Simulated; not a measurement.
## Run report: C₃H₉NSi (charge −3), single-point calculation

The run: single-point calculation of C₃H₉NSi, charge −3, multiplicity 2. Method and program: UKS B97/cc-pVDZ.

Some settings of this run were made unusual or wrong on purpose. The geometry comes from this level: PBE0-D4/def2-TZVP. Figures and captions count atoms from 1; the log counts them from 0 in places.

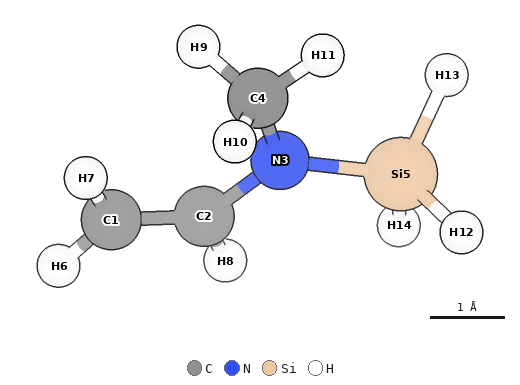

The structure as given in the input (ball-and-stick view, seen at a tilt; atoms are numbered from 1 in the order of the input). Bond lengths as drawn: C–C 1.34 Å, C–H 1.08 to 1.10 Å, C–N 1.38 to 1.44 Å, H–Si 1.48 to 1.49 Å and N–Si 1.73 Å.

**The input**
```yaml
crystal:
  periodic: [false, false, false]
  atoms:
    - {symbol: C, position_ang: [-1.862054, 1.139328, -0.107017]}
    - {symbol: C, position_ang: [-1.151590, 0.029842, -0.327262]}
    - {symbol: N, position_ang: [0.193326, -0.154357, -0.080708]}
    - {symbol: C, position_ang: [0.925401, 0.963209, 0.468490]}
    - {symbol: Si, position_ang: [0.957000, -1.703441, -0.206558]}
    - {symbol: H, position_ang: [-2.911043, 1.156957, -0.366585]}
    - {symbol: H, position_ang: [-1.437983, 2.037353, 0.322223]}
    - {symbol: H, position_ang: [-1.640645, -0.841374, -0.754686]}
    - {symbol: H, position_ang: [0.848870, 1.835511, -0.189942]}
    - {symbol: H, position_ang: [0.545002, 1.249262, 1.456463]}
    - {symbol: H, position_ang: [1.981688, 0.706593, 0.569549]}
    - {symbol: H, position_ang: [1.176141, -2.348226, 1.119310]}
    - {symbol: H, position_ang: [2.288440, -1.533507, -0.845172]}
    - {symbol: H, position_ang: [0.074548, -2.566450, -1.029406]}
basis:
  gaussian: {orbitals: cc-pVDZ}
total_charge: -3
magnetization: {spin_polarized: true, initial_magnetization: 1}
hamiltonian: {xc: {name: B97}}
output: {forces: true}
```

Launch command:
```bash
dft run in.yaml --threads 4 --pin off --events-out ev --progress --plain --max-ram 10444MiB
```

**What the program printed**
```
Functional definition: B97
  name "B97"
  cite "Becke, J. Chem. Phys. 107, 8554 (1997) doi:10.1063/1.475007"
  parameter cx = 0.1943
  parameter cx0 = 0.8094
  parameter cx1 = 0.5073
  parameter cx2 = 0.7481
  parameter css0 = 0.1737
  parameter css1 = 2.3487
  parameter css2 = -2.4868
  parameter cos0 = 0.9454
  parameter cos1 = 0.7471
  parameter cos2 = -4.5961
  exchange = spin_sum(e_x_unif_s*poly(b97_u_x, cx0, cx1, cx2)) + cx*exact_x
  correlation = spin_sum(e_c_pw_same_spin*poly(b97_u_same, css0, css1, css2))
      + integral(e_c_pw_opposite_spin*poly(b97_u_opposite, cos0, cos1, cos2))
1098 factors; integrals over basis functions are off by at most 1.2e-3 eV
mean field evaluation 1: about -12577.8753 eV, gradient 6.0e1 eV
mean field evaluation 2: about -12458.4482 eV, gradient 1.7e2 eV
mean field evaluation 4: about -12585.9318 eV, gradient 3.9e1 eV
mean field evaluation 8: about -12600.1350 eV, gradient 1.2e0 eV
mean field evaluation 16: about -12600.5934 eV, gradient 8.2e-1 eV
mean field evaluation 32: about -12600.6266 eV, gradient 3.0e-4 eV
mean field evaluation 64: about -12600.6179 eV, gradient 4.0e-1 eV
mean field evaluation 96: about -12600.0108 eV, gradient 2.4e0 eV
mean field evaluation 128: about -12600.5667 eV, gradient 3.4e-1 eV
a density is far from that of the atoms, so the factors are made again for it
1190 factors; integrals over basis functions are off by at most 1.1e-3 eV
mean field -12600.62631688 eV, -463.0644761342 hartree, gradient 3.0e-6 eV, S^2 1.031806; 0 other end points of the search recorded, 0 dependent functions left out
the calculation of the forces begins
reference -12600.62635209 eV, -463.0644774278 hartree; 26, 25 occupied and 93, 94 virtual orbitals, 1190 factors
Total energy: -12600.62635209 eV, -463.0644774278 hartree
Atom 0 at    -1.862054     1.139328    -0.107017 Å, force     0.410292     0.393044     0.158619 eV/Å
Atom 1 at    -1.151590     0.029842    -0.327262 Å, force     1.703369     0.594421     0.475018 eV/Å
Atom 2 at     0.193326    -0.154357    -0.080708 Å, force    -1.348786     1.529624    -0.186184 eV/Å
Atom 3 at     0.925401     0.963209     0.468490 Å, force    -0.928830    -0.932428    -0.468379 eV/Å
Atom 4 at     0.957000    -1.703441    -0.206558 Å, force     2.119347    -3.851299     0.175438 eV/Å
Atom 5 at    -2.911043     1.156957    -0.366585 Å, force    -2.301398    -0.113371    -0.465669 eV/Å
Atom 6 at    -1.437983     2.037353     0.322223 Å, force     0.175617     1.028331     0.373128 eV/Å
Atom 7 at    -1.640645    -0.841374    -0.754686 Å, force    -0.576561    -1.095020    -0.532063 eV/Å
Atom 8 at     0.848870     1.835511    -0.189942 Å, force     0.184797     1.907055    -0.706201 eV/Å
Atom 9 at     0.545002     1.249262     1.456463 Å, force    -0.194540     0.761923     1.321507 eV/Å
Atom 10 at     1.981688     0.706593     0.569549 Å, force     1.414161    -0.380802     0.229853 eV/Å
Atom 11 at     1.176141    -2.348226     1.119310 Å, force    -0.100406    -0.165772     0.813332 eV/Å
Atom 12 at     2.288440    -1.533507    -0.845172 Å, force     0.651804     0.789911    -0.431004 eV/Å
Atom 13 at     0.074548    -2.566450    -1.029406 Å, force    -1.208865    -0.465617    -0.757394 eV/Å
Dipole moment:     0.231253    -0.217427    -0.090687 e Å
```

**Outcome**

| quantity | value |
| --- | --- |
| outcome | converged |
| total energy | −12600.6264 eV |
| ⟨S²⟩ | 1.032 |
| SCF solution under orbital rotations | stable |
| largest force (length of the vector) | 4.399 eV/Å |
| hardware | 4 threads of Intel Xeon @ 2.50GHz, 15 GiB of memory available, shared host |
| wall time | 68 s (CPU time 4.3 min) |
| peak memory | 0.63 GiB |

**What went wrong**

The input was spoiled on purpose: charge. The program still converged, but the numbers can't be taken as results for the intended system. ⟨S²⟩ is 1.03 against 0.75 for a pure state: the solution is spin-contaminated.
